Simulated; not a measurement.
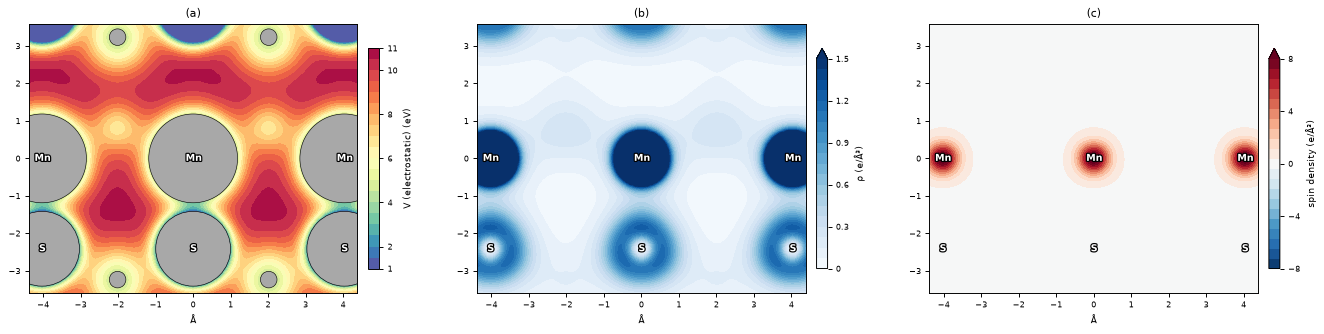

Figure 1: MnS. (a) electrostatic potential energy of an electron; (b) valence electron density; (c) spin density (up minus down) on the (100) plane of the conventional cell. Grey discs cover the atomic cores in the potential map.

Space group P6₃mc; a structure from a database of computed crystals, not necessarily the ambient phase; computed pressure about −6 GPa in this cell; the SCF solution may not be the lowest one; the program warned that another magnetic order may lie lower; spin-polarised.

Method: Kohn-Sham DFT of a periodic cell, LDA, built-in PAW.

Q: Describe what can be read from this map.

A: The section cuts through Mn and S sites. Mn–S (2.41 Å): the density is about 0.46 e/Å³ at the midpoint. Between the atoms the lowest density in this plane is 0.03 e/Å³. The spin density sits on Mn: +4.1 μB (×2) in one cell of 4 atoms, with smaller moments on S (up to +0.14 μB): parallel moments (a ferromagnetic arrangement) in this solution. The cell of the calculation (4 atoms) carries 9.9 μB of net spin moment. Outside the cores the potential energy rises away from the atoms and is highest about 2.3 Å from the nearest atoms; its zero is arbitrary.

Timing: the LDA single point behind this (4 atoms in its input) took 20 s on 2 threads of Intel Xeon at 2.5 GHz (Skylake/Cascade Lake), with a peak memory of 0.44 GiB. Command: `dft run input.yaml --threads 2 --pin off --max-ram 5632MiB --backend cpu --events-out ev --progress --plain --runs-dir out`. The host was shared with other jobs. The program was a development build.
